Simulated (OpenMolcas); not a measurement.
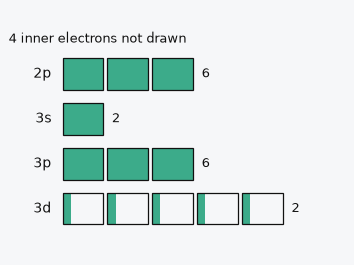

The outer shells of the leading configuration of the lowest level: a box for each of the 2l + 1 orbitals, shaded by the share of the shell that is filled, with the electron count at the right.

**Cr⁴⁺: multiconfigurational calculation**

System: Cr⁴⁺, among 6 point charges of −2 e at 1.66 Å, octahedron (Oh), whose field is part of the energies.
Method: state-averaged CASSCF, active space 2 electrons in the shell 3d, basis ANO-RCC-VTZP, DKH2 scalar Hamiltonian, spin-orbit coupling by RASSI with atomic mean-field integrals (OpenMolcas).

The input:
```
&GATEWAY
Coord
1

Cr 0.0 0.0 0.0
Basis=ANO-RCC-VTZP
Group=XYZ
NoMove
AngMom=0.0 0.0 0.0
AMFI
XField
3 Angstrom 0
1.660000 0.000000 0.000000 -2.000000
0.000000 1.660000 0.000000 -2.000000
0.000000 0.000000 1.660000 -2.000000
&SEWARD
&RASSCF
FileOrb=start.orb
Symmetry=1
Spin=3
nActEl=2 0 0
Inactive=3 6
Ras2=5 0
CIRoot=10 10 1
SDav=10
CIMx=300
Iter=120 100
PrWF=0.3
OrbListing=Nothing
MaxOrb=0
>>> COPY $Project.JobIph JOB001
&RASSCF
FileOrb=start.orb
Symmetry=1
Spin=1
nActEl=2 0 0
Inactive=3 6
Ras2=5 0
CIRoot=15 15 1
SDav=15
CIMx=300
Iter=120 100
PrWF=0.3
OrbListing=Nothing
MaxOrb=0
>>> COPY $Project.JobIph JOB002
&RASSI
NrOfJobIphs=2 10 15
1 2 3 4 5 6 7 8 9 10
1 2 3 4 5 6 7 8 9 10 11 12 13 14 15
IphNames
JOB001
JOB002
EJob
SpinOrbit
DIPRint=1.0
SOCoupling=1000.0
Subsets=2
Property=9
'ANGMOM' 1 'ANGMOM' 2 'ANGMOM' 3 'MLTPL  1' 1 'MLTPL  1' 2 'MLTPL  1' 3
'AMFI' 1 'AMFI' 2 'AMFI' 3
SOProperty=3
'ANGMOM' 1 'ANGMOM' 2 'ANGMOM' 3
```

The file start.orb holds starting orbitals from an earlier step. A driver script formed the levels outside the program, from RASSI's spin-orbit matrix and the active-space energies, averaged over the components of each term or state.

Hardware: 1 CPU thread, shared host.

Run as:
```bash
OMP_NUM_THREADS=1 MOLCAS_MEM=1689 MOLCAS_PROJECT=a pymolcas a.inp > a.log  # once for each step of the input, in one work folder
```

Output (extracts):
```
--- SEWARD ---
Basis set label: CR.ANO-RCC...6S5P3D2F1G.

      Electronic valence basis set:
      ------------------
      Associated Effective Charge  24.000000 au
      Associated Actual Charge     24.000000 au
      Nuclear Model: Point charge

      Shell  nPrim  nBasis  Cartesian Spherical Contaminant
         s      21       6        X
         p      15       5        X
         d      10       3                 X
         f       6       2                 X
         g       4       1                 X
                  Relativistic Douglas-Kroll-Hess integrals:
                    - DKH order of Hamiltonian: 2
                    - DKH order of Properties : 0
                  Atomic mean-field integrals
--- RASSCF ---
Wave function specifications:
      -----------------------------

      Number of closed shell electrons          18
      Number of electrons in active shells       2
      Max number of holes in RAS1 space          0
      Max nr of electrons in RAS3 space          0
      Number of inactive orbitals                9
      Number of active orbitals                  5
      Number of secondary orbitals              45
      Spin quantum number                      1.0
      State symmetry                             1
Orbital specifications:
      -----------------------

      Symmetry species                           1   2
                                                ag  au
      Frozen orbitals                            0   0
      Inactive orbitals                          3   6
      Active orbitals                            5   0
      RAS1 orbitals                              0   0
      RAS2 orbitals                              5   0
      RAS3 orbitals                              0   0
      Secondary orbitals                        22  23
      Deleted orbitals                           0   0
      Number of basis functions                 30  29
      Number of CSFs                            10
      Number of root(s) required                10
      Iter CI   SX   CI       RASSCF       Energy    max ROT     max BLB   max BLB  Level Ln srch  Step   QN
          iter iter root      energy       change     param      element    value   shift minimum  type update
 Nr of preliminary CI iterations:   1
      Total energies have been shifted. Add                -1000.00 au
        1   1   10    0   -60.86212391    0.00E+00  -2.93E-01*   4  10 2 -5.99E-01*  0.14   0.00    SX    NO
        2   1   10    0   -61.27123012   -4.09E-01*  2.97E-02    6  12 2  1.56E-01*  0.39   0.00    SX    NO
        3   1    9    0   -61.28604009   -1.48E-02* -9.23E-03    3  12 2  1.98E-02*  0.34   0.00    SX    NO
        4   1    9    0   -61.28655728   -5.17E-04* -1.72E-03    5  11 2  7.11E-03*  0.35   0.00    SX    NO
        5   1    8    0   -61.28658369   -2.64E-05* -4.77E-04    6  12 2 -1.11E-03*  0.35   0.84    QN   YES
        6   1    6    0   -61.28658512   -1.43E-06* -3.36E-05    3  10 1  8.27E-05   0.35   1.04    QN   YES
        7   1    4    0   -61.28658513   -1.16E-08* -3.67E-06    3  10 1  1.98E-05   0.35   1.12    QN   YES
        8   1    3    0   -61.28658513   -2.03E-10   1.17E-07    3  10 1  1.09E-06   0.35   1.03    QN   YES
      Convergence after  8 iterations
        9   1    3    0   -61.28658513   -1.36E-12   1.17E-07    4  13 2  1.70E-07   0.35   1.03    QN   YES
      Natural orbitals and occupation numbers for root  1
      sym 1:   0.109506   0.890494  -0.000000   0.890494   0.109506
      Natural orbitals and occupation numbers for root  2
      sym 1:   0.972457   0.972457  -0.000000   0.027543   0.027543
      Natural orbitals and occupation numbers for root  3
      sym 1:   0.027546   0.027546   0.000000   0.972454   0.972454
::    RASSCF root number  1 Total energy:  -1061.33464203
::    RASSCF root number  2 Total energy:  -1061.33464203
::    RASSCF root number  3 Total energy:  -1061.33464203
::    RASSCF root number  4 Total energy:  -1061.30559640
::    RASSCF root number  5 Total energy:  -1061.30559640
::    RASSCF root number  6 Total energy:  -1061.30559640
::    RASSCF root number  7 Total energy:  -1061.27096889
::    RASSCF root number  8 Total energy:  -1061.22472237
::    RASSCF root number  9 Total energy:  -1061.22472237
::    RASSCF root number 10 Total energy:  -1061.22472237
--- RASSCF ---
Wave function specifications:
      -----------------------------

      Number of closed shell electrons          18
      Number of electrons in active shells       2
      Max number of holes in RAS1 space          0
      Max nr of electrons in RAS3 space          0
      Number of inactive orbitals                9
      Number of active orbitals                  5
      Number of secondary orbitals              45
      Spin quantum number                      0.0
      State symmetry                             1
Orbital specifications:
      -----------------------

      Symmetry species                           1   2
                                                ag  au
      Frozen orbitals                            0   0
      Inactive orbitals                          3   6
      Active orbitals                            5   0
      RAS1 orbitals                              0   0
      RAS2 orbitals                              5   0
      RAS3 orbitals                              0   0
      Secondary orbitals                        22  23
      Deleted orbitals                           0   0
      Number of basis functions                 30  29
      Number of CSFs                            15
      Number of root(s) required                15
      Iter CI   SX   CI       RASSCF       Energy    max ROT     max BLB   max BLB  Level Ln srch  Step   QN
          iter iter root      energy       change     param      element    value   shift minimum  type update
 Nr of preliminary CI iterations:   1
      Total energies have been shifted. Add                -1000.00 au
        1   1    8    0   -61.20260036    0.00E+00   1.19E-02    6  14 1 -7.55E-03*  0.35   0.00    SX    NO
        2   1    9    0   -61.20317677   -5.76E-04* -6.36E-04    4  12 2 -6.81E-03*  0.34   0.00    SX    NO
        3   1    7    0   -61.20320034   -2.36E-05*  3.98E-04    2  10 2 -6.53E-04*  0.34   0.00    SX    NO
        4   1    7    0   -61.20320156   -1.22E-06*  3.45E-05    4  12 2 -3.57E-04*  0.34   0.00    SX    NO
        5   1    6    0   -61.20320162   -6.54E-08* -1.94E-05    2  10 2 -3.65E-05   0.34   0.95    QN   YES
        6   1    4    0   -61.20320163   -3.74E-09   1.70E-06    4  15 2 -2.97E-06   0.34   1.09    QN   YES
      Convergence after  6 iterations
        7   1    4    0   -61.20320163   -3.12E-11   1.70E-06    4  15 2 -2.77E-07   0.34   1.09    QN   YES
      Natural orbitals and occupation numbers for root  1
      sym 1:   1.003942   0.069904   0.662355   0.003345   0.260454
      Natural orbitals and occupation numbers for root  2
      sym 1:   1.015864   0.064867   0.004150   0.632198   0.282921
      Natural orbitals and occupation numbers for root  3
      sym 1:   0.000178   0.191505   0.137874   0.883614   0.786830
::    RASSCF root number  1 Total energy:  -1061.25586566
::    RASSCF root number  2 Total energy:  -1061.25586566
::    RASSCF root number  3 Total energy:  -1061.25586566
::    RASSCF root number  4 Total energy:  -1061.25248029
::    RASSCF root number  5 Total energy:  -1061.25248029
::    RASSCF root number  6 Total energy:  -1061.20636218
::    RASSCF root number  7 Total energy:  -1061.20636218
::    RASSCF root number  8 Total energy:  -1061.20636218
::    RASSCF root number  9 Total energy:  -1061.19560088
::    RASSCF root number 10 Total energy:  -1061.19407149
::    RASSCF root number 11 Total energy:  -1061.19407149
::    RASSCF root number 12 Total energy:  -1061.19407149
::    RASSCF root number 13 Total energy:  -1061.17487719
::    RASSCF root number 14 Total energy:  -1061.17487719
::    RASSCF root number 15 Total energy:  -1061.02881060
--- RASSI ---
SPIN-FREE ENERGIES:
  (Shifted by EMIN (a.u.) =      -1061.3346420345)

 SF State       Relative EMIN(au)   Rel lowest level(eV)    D:o, cm**(-1)      L_eff

     1             0.0000000000        0.0000000000              0.0000         3.0
     2             0.0000000000        0.0000000000              0.0000         3.0
     3             0.0000000000        0.0000000000              0.0000         3.0
     4             0.0290456366        0.7903720373           6374.7804         3.0
     5             0.0290456366        0.7903720373           6374.7804         3.0
     6             0.0290456366        0.7903720373           6374.7804         3.0
     7             0.0636731488        1.7326346468          13974.6409         3.0
    11             0.0787763771        2.1436144234          17289.4163         2.4
    12             0.0787763771        2.1436144234          17289.4163         2.4
    13             0.0787763771        2.1436144234          17289.4163         2.4
    14             0.0821617441        2.2357349525          18032.4185         2.7
    15             0.0821617441        2.2357349525          18032.4185         2.7
    10             0.1099196638        2.9910664267          24124.5777         1.1
     8             0.1099196638        2.9910664267          24124.5777         1.1
     9             0.1099196638        2.9910664267          24124.5777         1.1
    16             0.1282798535        3.4906726410          28154.1736         3.7
    17             0.1282798535        3.4906726410          28154.1736         3.7
    18             0.1282798535        3.4906726410          28154.1736         3.7
    19             0.1390411543        3.7835025536          30516.0061         3.9
    20             0.1405705483        3.8251194854          30851.6693         4.0
    21             0.1405705483        3.8251194854          30851.6693         4.0
    22             0.1405705483        3.8251194854          30851.6693         4.0
    23             0.1597648422        4.3474228307          35064.3299         3.5
    24             0.1597648422        4.3474228307          35064.3299         3.5
    25             0.3058314324        8.3220972321          67122.2409         0.6
     Dipole printing threshold changed to   1.00000000E+00
Eigenvalues of complex Hamiltonian:
   -----------------------------------
  (Shifted by EMIN (a.u.) =      -1061.3346420345)

 SO State       Relative EMIN(au)   Rel lowest level(eV)    D:o, cm**(-1)     J-value

     1            -0.0013033665        0.0000000000              0.0000         2.0
     2            -0.0013033665        0.0000000000              0.0000         2.2
     3            -0.0011626522        0.0038290314             30.8832         2.2
     4            -0.0011626522        0.0038290314             30.8832         2.1
     5            -0.0011626522        0.0038290314             30.8832         2.2
     6             0.0009873656        0.0623339959            502.7576         2.3
     7             0.0009873656        0.0623339959            502.7576         3.1
     8             0.0009873656        0.0623339959            502.7576         3.1
     9             0.0021165363        0.0930602962            750.5819         3.2
    10             0.0283224695        0.8061600667           6502.1194         2.4
    11             0.0285599233        0.8126215130           6554.2345         2.4
    12             0.0285599233        0.8126215130           6554.2345         2.5
    13             0.0285599233        0.8126215130           6554.2345         2.4
    14             0.0294698688        0.8373823929           6753.9445         2.9
    15             0.0294698688        0.8373823929           6753.9445         2.9
    16             0.0294698688        0.8373823929           6753.9445         2.5
    17             0.0295782388        0.8403312891           6777.7289         3.0
    18             0.0295782388        0.8403312892           6777.7289         2.6
    19             0.0637516542        1.7702372963          14277.9267         2.6
    20             0.0637516542        1.7702372963          14277.9267         2.8
    21             0.0637516542        1.7702372963          14277.9267         2.6
    22             0.0787774643        2.1791104171          17575.7108         1.7
    23             0.0787774643        2.1791104171          17575.7108         2.0
    24             0.0787774643        2.1791104171          17575.7108         2.0
    25             0.0820603107        2.2684412209          18296.2123         2.0
    26             0.0820603107        2.2684412209          18296.2123         2.3
    27             0.1084354360        2.9861449424          24084.8832         0.2
    28             0.1092141026        3.0073335387          24255.7808         0.7
    29             0.1092141026        3.0073335387          24255.7808         0.7
    30             0.1092141026        3.0073335387          24255.7808         1.0
    31             0.1107013273        3.0478029835          24582.1889         1.8
    32             0.1107013273        3.0478029835          24582.1889         1.8
    33             0.1107013273        3.0478029835          24582.1889         1.0
    34             0.1107394839        3.0488412786          24590.5633         2.0
    35             0.1107394839        3.0488412786          24590.5633         1.0
    36             0.1283437959        3.5278790113          28454.2632         3.2
    37             0.1283437959        3.5278790113          28454.2632         2.8
    38             0.1283437959        3.5278790113          28454.2632         2.8
    39             0.1390698118        3.8197487749          30808.3516         3.1
    40             0.1405876789        3.8610520405          31141.4849         1.6
    41             0.1405876789        3.8610520405          31141.4849         3.8
Weights of the five most important spin-orbit-free states for each spin-orbit state.

 SO State  Total energy (au)           Spin-free states, spin, and weights
 -------------------------------------------------------------------------------------------------------
    1        -0.001303       3 1.0  0.4158    2 1.0  0.4152    1 1.0  0.1621    6 1.0  0.0032    4 1.0  0.0016
    2        -0.001303       1 1.0  0.4999    2 1.0  0.2469    3 1.0  0.2463    5 1.0  0.0027    4 1.0  0.0027
    3        -0.001163       3 1.0  0.4241    1 1.0  0.4223    2 1.0  0.1510    5 1.0  0.0010    6 1.0  0.0010
    4        -0.001163       3 1.0  0.4838    2 1.0  0.4362    1 1.0  0.0773    5 1.0  0.0011    4 1.0  0.0010
    5        -0.001163       1 1.0  0.4977    2 1.0  0.4101    3 1.0  0.0895    6 1.0  0.0012    4 1.0  0.0010
    6         0.000987       3 1.0  0.4911    2 1.0  0.4866    1 1.0  0.0198    5 1.0  0.0012    4 1.0  0.0012
    7         0.000987       3 1.0  0.4978    1 1.0  0.4872    2 1.0  0.0124    6 1.0  0.0012    5 1.0  0.0012
    8         0.000987       2 1.0  0.4985    1 1.0  0.4904    3 1.0  0.0086    6 1.0  0.0012    4 1.0  0.0012
    9         0.002117       1 1.0  0.3333    2 1.0  0.3333    3 1.0  0.3333   19 0.0  0.0001   10 1.0  0.0000
   10         0.028322       5 1.0  0.3333    4 1.0  0.3333    6 1.0  0.3333    1 1.0  0.0000    2 1.0  0.0000
   11         0.028560       6 1.0  0.4961    5 1.0  0.4928    4 1.0  0.0037    7 1.0  0.0036    1 1.0  0.0012
   12         0.028560       5 1.0  0.4962    4 1.0  0.4961    7 1.0  0.0036    2 1.0  0.0012    3 1.0  0.0012
```

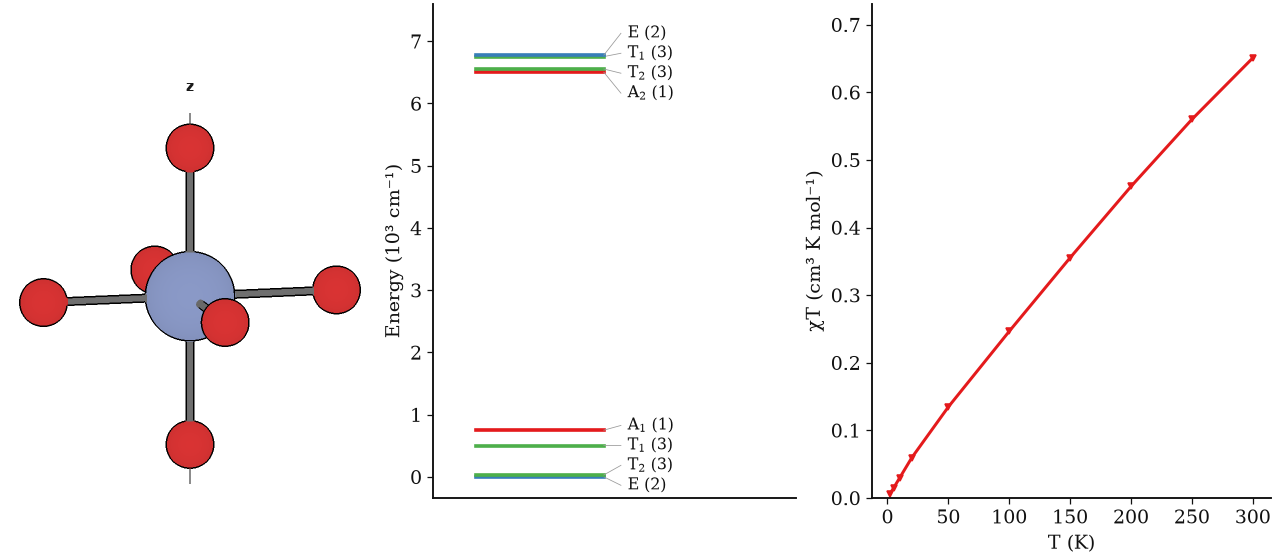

Cr⁴⁺ (3d²) among 6 point charges of −2 e at 1.66 Å, arranged as: octahedron (Oh), with its levels and susceptibility. Labels give the representation in O, Td, D4 or D3 as the site allows (double group for half-integer spin) where it could be assigned and, in brackets, the degeneracy; spin-free states, where drawn, share the zero of the spin-orbit levels. Powder susceptibility by Van Vleck's formula. The ground level is E, doubly degenerate, 100 % from states of spin multiplicity 3. Its principal g values are all close to zero. The next level lies at 31 cm⁻¹ (T₂). χT is 0.00587 cm³ K mol⁻¹ at 2 K and 0.651 at 300 K, an effective moment of 2.28 μB.

Results in brief:

```tsv
quantity	value
outcome	converged
energy of the lowest spin-free term	−1061.33464 hartree
energy of the lowest spin-orbit level	−1061.33595 hartree
largest spread among components of a term	0.0 cm⁻¹
wall time	5.4 s
```

Remarks:

Without dynamic correlation the splittings between terms come out too large, often by 20 to 50 %. Limits: point charges lack covalency, field too small at true ligand charges.
